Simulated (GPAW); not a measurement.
## SrCl2 (Fm-3m): changed settings of a GW run in GPAW

What do changed inputs do to GW on SrCl2 (Fm-3m)?

Program: GPAW 26.7.0. Level of theory: LDA and many-body steps on it, plane waves. Results are calculated unless marked as measured.

**1. Set-up**

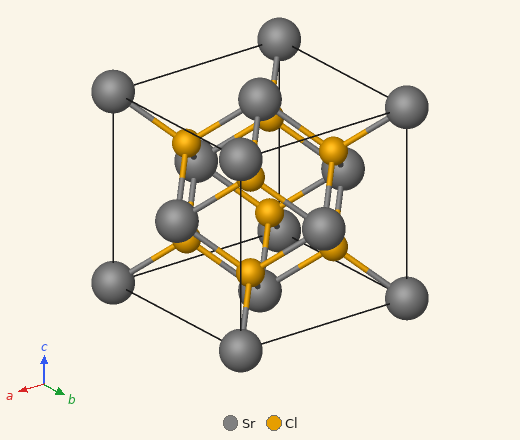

Start, viewed from a free direction; strontium grey, chlorine orange. This picture shows the conventional cell, with its axes. Some periodic images of atoms are drawn too.

Coordinates:

```
Sr Cl
1.0
     0.00000    3.48835    3.48835
     3.48835    0.00000    3.48835
     3.48835    3.48835    0.00000
Sr Cl
1 2
Direct
  0.00000 0.00000 0.00000
  0.25000 0.25000 0.25000
  0.75000 0.75000 0.75000
```

The cell and positions come from the Crystallography Open Database and are kept as given unless a step says otherwise.

**2. Base**

This step: GPAW 26.7.0; G0W0 on LDA, plane waves, PAW.

G0W0 replaces the xc potential by the self-energy, built once from these orbitals. Only a window of levels is corrected, while the sums run over the empty bands that the input names.

File run.py:

```python
import json
import numpy as np
from gpaw.mpi import world
from gpaw.response.g0w0 import G0W0

gw = G0W0('full.gpw',
    filename='gw',
    kpts=[0, 5],
    bands=(10, 14),
    ecut=39,
    nbands=46,
    integrate_gamma='WS',
    ppa=True)
gw.calculate()
res = {mode: {k: v for k, v in r.items() if k != 'sigma_eskwn'}
       for mode, r in gw.all_results.items()}

if world.rank == 0:
    with open('result.json', 'w') as f:
        json.dump(res, f, default=lambda x: x.tolist())
```

Launch:

```sh
$ mpirun -n 4 gpaw python run.py
```

Numbers of over 12 decimals in the logs are rounded to 6 here.

Output:

```text
Using integrator: PointIntegrator
FrequencyGridDescriptor(from 0.000+0.000j to 0.000+27.211j eV, 2 points)
Nonperiodic BCs:  [False False False]
Using integrator: PointIntegrator
FrequencyGridDescriptor(from 0.000+0.000j to 0.000+27.211j eV, 2 points)
Nonperiodic BCs:  [False False False]
  ___  _ _ _
 |   || | | |
 | | || | | |
 |__ ||_____|
 |___|

BZ k-points: Symmetries present (total): 48

  [... matrices ...]
64 k-points: 4 x 4 x 4 Monkhorst-Pack grid + [1/8,1/8,1/8]
8 k-points in the irreducible part of the Brillouin zone
       k-points in crystal coordinates                weights
   0:     0.00000000    0.00000000    0.00000000          1/64
   1:     0.25000000    0.25000000    0.00000000          6/64
   2:     0.25000000    0.25000000    0.25000000          8/64
   3:     0.50000000    0.25000000   -0.25000000          6/64
   4:     0.50000000    0.25000000    0.25000000         12/64
   5:     0.50000000    0.50000000    0.00000000          3/64
   6:     0.50000000    0.50000000    0.25000000         24/64
   7:     0.50000000    0.50000000    0.50000000          4/64

Distributing spins, k-points and bands (1 x 2 x 4) over 4 processes
Number of blocks: 1

Quasi particle states:
k-points (IBZ indices): [0, 5]
Band range: (10, 14)
  [... matrices ...]
Computational parameters:
Plane wave cut-off: 39 eV
Number of bands: 46
Coulomb cutoff: None
Broadening: 0.1 eV

fxc modes: GW
Kernel: RPA
Using Godby-Needs plasmon-pole approximation:
  Fitting energy: i*E0, E0 = 1.000 Hartree
Summing all q:

Calculating screened Coulomb potential
No Coulomb truncation
FrequencyGridDescriptor(from 0.000+0.000j to 0.000+27.211j eV, 2 points)
Removing empty qpoint cache files...

Calculating chi0 body with:
    Ground state adapter containing:
    Number of spins: 1
    Number of kpoints: 64
    Number of irreducible kpoints: 8
    Number of completely occupied states: 12
    Number of partially occupied states: 12
    Occupied states memory: 2.861023 M / cpu

    Linear response parametrization:
    q_c: [0.0, 0.0, 0.0]
    Number of frequency points: 2
    Planewave cutoff: 39.0
    Number of bands: 46
    Number of planewaves: 59
    Broadening (eta): 1e-06
    comm.size: 4
    kncomm.size: 4
    blockcomm.size: 1

    Memory estimate of potentially large arrays:
        chi0_wGG: 0.106232 M / cpu
Integrating chi0 body.

Symmetries of q_c:
    Direct symmetries (Uq -> q): 48
    Indirect symmetries (TUq -> q): 0
In total 48 allowed symmetries.

  [... matrices ...]
8 groups of equivalent kpoints. 87.5% reduction.

Integral kind: response function
Integrating chi0 head and wings.

Symmetries of q_c:
    Direct symmetries (Uq -> q): 48
    Indirect symmetries (TUq -> q): 0
In total 48 allowed symmetries.

  [... matrices ...]
8 groups of equivalent kpoints. 87.5% reduction.

Integral kind: response function wings

Calculating chi0 body with:
    Ground state adapter containing:
    Number of spins: 1
    Number of kpoints: 64
    Number of irreducible kpoints: 8
    Number of completely occupied states: 12
    Number of partially occupied states: 12
    Occupied states memory: 2.861023 M / cpu

    Linear response parametrization:
[... the further q-points ...]

Results:
f:      Occupation numbers
eps:     KS-eigenvalues [eV]
vxc:     KS vxc [eV]
exx:     Exact exchange [eV]
sigma:   Self-energies [eV]
dsigma:  Self-energy derivatives
Z:       Renormalization factors
qp:      QP-energies [eV]

k-point 0 (0): (0.000, 0.000, 0.000)                GW
band       f     eps     vxc     exx   sigma  dsigma       Z      qp
                                                                   GW
  10   1.000   1.091 -16.951 -21.000   2.929  -0.217   0.822   0.171
  11   1.000   1.091 -16.951 -21.000   2.929  -0.217   0.822   0.171
  12   0.000   6.321  -9.853  -5.339  -2.948  -0.153   0.868   7.680
  13   0.000   7.284 -11.111  -5.647  -2.943  -0.160   0.862   9.457

k-point 1 (5): (0.500, 0.500, 0.000)                GW
band       f     eps     vxc     exx   sigma  dsigma       Z      qp
                                                                   GW
  10   1.000   1.031 -16.820 -20.818   2.911  -0.218   0.821   0.137
  11   1.000   1.437 -17.371 -21.317   2.918  -0.217   0.822   0.593
  12   0.000   6.604  -9.757  -4.887  -2.834  -0.155   0.866   8.367
  13   0.000   8.274 -12.906  -7.106  -2.982  -0.162   0.860  10.699
```

The job ended after 13 s (4 MPI ranks of Arm Neoverse V1, shared host; peak memory 1 GiB).

This step gave:

| Item | Value |
| --- | --- |
| G0W0 gap on the points computed | 7.087 eV |
| least direct G0W0 gap on the computed points | 7.508 eV |
| Z at the valence top | 0.8220 |
| Z at the conduction bottom | 0.8676 |
| starting gap on the mesh | 4.883 eV |
| k of the valence top | 0.5, 0.5, 0 |
| k of the conduction bottom | 0, 0, 0 |

The gap on the mesh goes from 4.88 eV to 7.09 eV, a correction of +2.20 eV.

**3. Fit frequency of the plasmon pole**

Edit run.py of step 2 so:

```diff
@@ -9,6 +9,7 @@
     bands=(10, 14),
-    ecut=39,
-    nbands=46,
+    ecut=52,
+    nbands=72,
     integrate_gamma='WS',
-    ppa=True)
+    ppa=True,
+    E0=10.0)
 gw.calculate()
```

Launch:

```sh
$ mpirun -n 4 gpaw python run.py
```

Output:

```text
Using integrator: PointIntegrator
FrequencyGridDescriptor(from 0.000+0.000j to 0.000+10.000j eV, 2 points)
Nonperiodic BCs:  [False False False]
Using integrator: PointIntegrator
FrequencyGridDescriptor(from 0.000+0.000j to 0.000+10.000j eV, 2 points)
Nonperiodic BCs:  [False False False]
  ___  _ _ _
 |   || | | |
 | | || | | |
 |__ ||_____|
 |___|

BZ k-points: Symmetries present (total): 48

  [... matrices ...]
64 k-points: 4 x 4 x 4 Monkhorst-Pack grid + [1/8,1/8,1/8]
8 k-points in the irreducible part of the Brillouin zone
       k-points in crystal coordinates                weights
   0:     0.00000000    0.00000000    0.00000000          1/64
   1:     0.25000000    0.25000000    0.00000000          6/64
   2:     0.25000000    0.25000000    0.25000000          8/64
[...]
6:     0.50000000    0.50000000    0.25000000         24/64
   7:     0.50000000    0.50000000    0.50000000          4/64

Distributing spins, k-points and bands (1 x 2 x 4) over 4 processes
Number of blocks: 1

Quasi particle states:
k-points (IBZ indices): [0, 5]
Band range: (10, 14)
  [... matrices ...]
Computational parameters:
Plane wave cut-off: 52 eV
Number of bands: 72
Coulomb cutoff: None
Broadening: 0.1 eV

fxc modes: GW
Kernel: RPA
Using Godby-Needs plasmon-pole approximation:
  Fitting energy: i*E0, E0 = 0.367 Hartree
Summing all q:

Calculating screened Coulomb potential
No Coulomb truncation
FrequencyGridDescriptor(from 0.000+0.000j to 0.000+10.000j eV, 2 points)
Removing empty qpoint cache files...

Calculating chi0 body with:
    Ground state adapter containing:
    Number of spins: 1
    Number of kpoints: 64
    Number of irreducible kpoints: 8
    Number of completely occupied states: 12
    Number of partially occupied states: 12
[...]
Number of frequency points: 2
    Planewave cutoff: 52.0
    Number of bands: 72
    Number of planewaves: 65
    Broadening (eta): 1e-06
    comm.size: 4
    kncomm.size: 4
    blockcomm.size: 1

    Memory estimate of potentially large arrays:
        chi0_wGG: 0.128937 M / cpu
Integrating chi0 body.

Symmetries of q_c:
    Direct symmetries (Uq -> q): 48
    Indirect symmetries (TUq -> q): 0
In total 48 allowed symmetries.

  [... matrices ...]
8 groups of equivalent kpoints. 87.5% reduction.

Integral kind: response function
Integrating chi0 head and wings.

Symmetries of q_c:
    Direct symmetries (Uq -> q): 48
    Indirect symmetries (TUq -> q): 0
In total 48 allowed symmetries.

  [... matrices ...]
8 groups of equivalent kpoints. 87.5% reduction.

Integral kind: response function wings

Calculating chi0 body with:
    Ground state adapter containing:
    Number of spins: 1
    Number of kpoints: 64
    Number of irreducible kpoints: 8
    Number of completely occupied states: 12
    Number of partially occupied states: 12
    Occupied states memory: 2.861023 M / cpu

    Linear response parametrization:
[... the further q-points ...]

Results:
f:      Occupation numbers
eps:     KS-eigenvalues [eV]
vxc:     KS vxc [eV]
exx:     Exact exchange [eV]
sigma:   Self-energies [eV]
dsigma:  Self-energy derivatives
Z:       Renormalization factors
qp:      QP-energies [eV]

k-point 0 (0): (0.000, 0.000, 0.000)                GW
band       f     eps     vxc     exx   sigma  dsigma       Z      qp
                                                                   GW
  10   1.000   1.091 -16.951 -21.000   2.759  -0.251   0.800   0.060
  11   1.000   1.091 -16.951 -21.000   2.759  -0.251   0.800   0.060
  12   0.000   6.321  -9.853  -5.339  -3.058  -0.177   0.850   7.558
[...]
k-point 1 (5): (0.500, 0.500, 0.000)                GW
band       f     eps     vxc     exx   sigma  dsigma       Z      qp
                                                                   GW
[...]
12   0.000   6.604  -9.757  -4.887  -2.996  -0.180   0.848   8.193
  13   0.000   8.274 -12.906  -7.106  -3.233  -0.190   0.840  10.431
```

The job ended after 20 s (4 MPI ranks; peak memory 1.2 GiB).

This step gave:

```yaml
g0w0_gap_on_the_points_computed: 7.092 eV
least_direct_g0w0_gap_on_the_computed_points: 7.498 eV
z_at_the_valence_top: 0.8002
z_at_the_conduction_bottom: 0.8496
starting_gap_on_the_mesh: 4.883 eV
k_of_the_valence_top: 0.5, 0.5, 0
k_of_the_conduction_bottom: 0, 0, 0
```

Against G0W0 in GPAW (4×4×4 mesh, 46 bands, screening to 39 eV, Godby-Needs plasmon pole), the gap moves by +0.006 eV.

**4. Unknown treatment of q = 0**

Edit run.py of step 3 so:

```diff
@@ -11,5 +11,4 @@
     nbands=72,
-    integrate_gamma='WS',
-    ppa=True,
-    E0=10.0)
+    integrate_gamma='analytic',
+    ppa=True)
 gw.calculate()
```

Launch:

```sh
$ mpirun -n 4 gpaw python run.py
```

Output:

```text

--- the script ended with ---
KeyError: 'analytic'
```

Elapsed: 12 s, on 4 MPI ranks; peak memory 0.48 GiB.

The run stopped with an error after 12 s.

The fault put into this input: unknown treatment of q = 0.

**5. Side by side**

Times are wall times on 4 MPI ranks of Arm Neoverse V1, shared host, good to a factor of about two.

```
                              run   mesh  bands  screening cutoff (eV)  DFT gap (eV)  gap on the mesh (eV)  direct (eV)  time
                             base  4×4×4     46                     39         4.883                 7.087        7.508  13 s
fit frequency of the plasmon pole  4×4×4     72                     52         4.883                 7.092        7.498  20 s
```

**6. Results**

```json
{
 "base": "7.087 eV",
 "fit frequency of the plasmon pole": "7.092 eV",
 "known limits": "not at the basis limit; no spin-orbit coupling"
}
```

Fit frequency of the plasmon pole: +0.006 eV against base (keys changed: ecut_chi, nbands and E0; the shift is their joint effect). Bands and cutoff are finite, so the gap is not at the basis limit. The miss can reach some tenths of an eV and take either sign; the mesh is an error of its own. These stock PAW sets were not made for GW. In the G0W0 runs levels were corrected at 2 k points alone, so a gap called «on the mesh» is the least over those, and an edge elsewhere would be missed. The many-body steps are scalar-relativistic: spin-orbit coupling is not in them.

[Paths, hosts, dates, memory and timing lines, banners, echoed tables and standing remarks are left out of the program output.]

[Logs are printed without paths, hosts, clocks, repeated set-up lines and the standing remarks that a program may print on its own settings, such as how far it seeks lower states.]

[Runs of the session that timed out or met a known fault of the program may be left out.]

[Hosts, paths, dates, database ids (printed as entryN), source tags and the programs' standing remarks are cut or masked in the printed files.]
